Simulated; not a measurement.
**CeSb: density, localisation and related maps**

Input

```
crystal:
  lattice:
    - [0.0, 3.1995, 3.1995]
    - [3.1995, 0.0, 3.1995]
    - [3.1995, 3.1995, 0.0]
  atoms:
    - { symbol: Ce, position: [0.0, 0.0, 0.0], spin: 1.0, spin_axis: [0.0, 0.0, 1.0] }
    - { symbol: Sb, position: [0.5, 0.5, 0.5] }
hamiltonian:
  xc: pbe
  pseudopotentials: { kind: paw_fr }
magnetization:
  noncollinear: true
  spin_orbit: true
kpoints:
  mp_grid: { grid: [5, 5, 5] }
  band_path:
    path:
      - [[0.0, 0.0, 0.0], [0.5, 0.0, 0.5], [0.5, 0.25, 0.75], [0.375, 0.375, 0.75], [0.0, 0.0, 0.0], [0.5, 0.5, 0.5], [0.625, 0.25, 0.625], [0.5, 0.25, 0.75], [0.5, 0.5, 0.5], [0.375, 0.375, 0.75]]
      - [[0.625, 0.25, 0.625], [0.5, 0.0, 0.5]]
    npoints: 14
scf:
  occupations: { method: fermi_dirac, width: 0.05 }
  n_extra_bands: 6
output:
  forces: true
  stress: true
  eigenvalues: true
  fatbands: true
  write_density: true
  write_potential: true
  elf: true
  volumetric_format: npy
```

Run with:

```sh
dft run input.yaml --threads 2 --pin off --max-ram 5632MiB --backend cpu --events-out ev --progress --plain --runs-dir out
```

Space group Fm-3m; the SCF solution may not be the lowest one; no Hubbard U on the f states.

Computed with Kohn-Sham DFT of a periodic cell, PBE, spin-orbit coupling, built-in PAW.

Core electrons are frozen (PAW), and the valence fields are smoothed inside the atomic spheres.

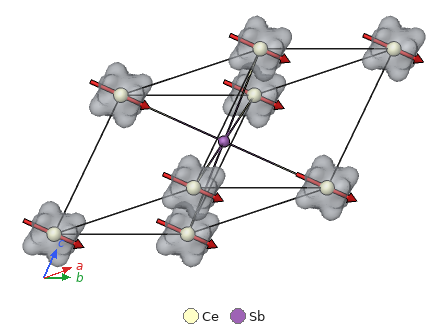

Figure 1. Isosurface of the size of the magnetisation density at 0.08 e/Å³ (grey), with the spin moments of the magnetic sites as arrows; seen at an oblique angle.

Describe the magnetic structure.

Answer. Spin moments: Ce 0.4 μB. There is one magnetic site in the cell, along [1 1 −1] of the cell.

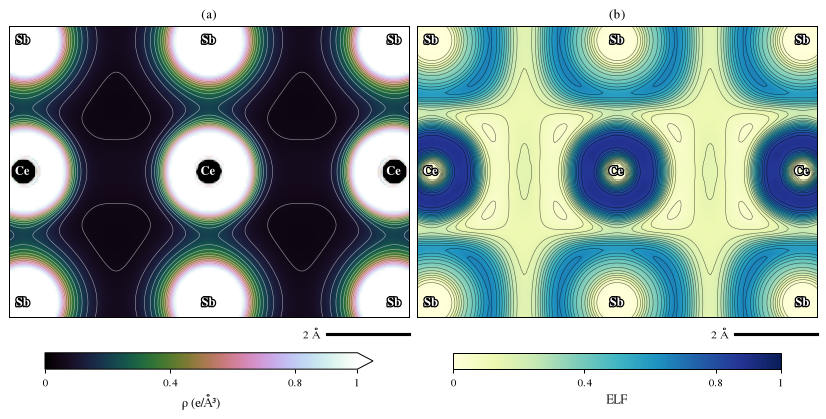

Figure 2. (a) valence pseudo-density; (b) ELF on the (101̄) plane of the calculation cell.

Describe what can be read from this map.

Answer.
- Atoms in the plane: Ce and Sb.
- Ce–Sb (3.20 Å): ρ is about 0.21 e/Å³ halfway; the ELF peaks at about 0.60 in the valence shell of Sb, 1.3 Å from its nucleus, and drops to about 0.25 between the two atoms (no localised pair shows between them).
- Between the atoms the lowest density in this plane is 0.04 e/Å³.
- The features right at Ce lie inside the PAW spheres, where the map follows smoothed inner orbitals and isn't to be read closely.

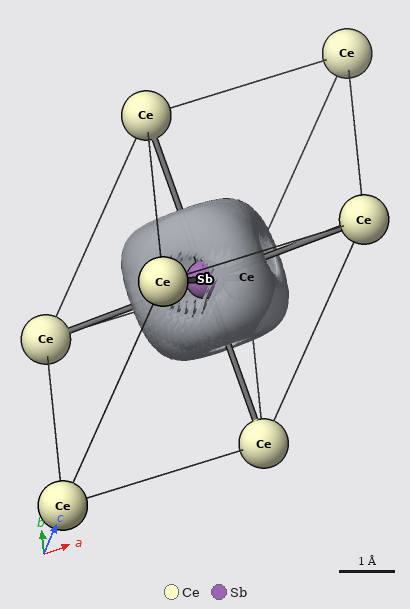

Figure 3. Isosurface of the electron localisation function at 0.6 (grey), seen at an oblique angle. Core shells and regions of very low density are left out. Sticks mark near contacts.

Where are the electrons localised?

Answer. The surface consists of one region wrapped around Sb (its valence shell), counted in one cell of 2 atoms. Any copies at cell faces, edges or corners count once.

The PBE band structure with spin-orbit coupling behind this (2 atoms in its input) took 73 s (wall time) on 2 threads of Intel Xeon Platinum 8259CL (Skylake/Cascade Lake), with a peak memory of 0.69 GiB. The host was shared, so the time is rough. The program was a development build.
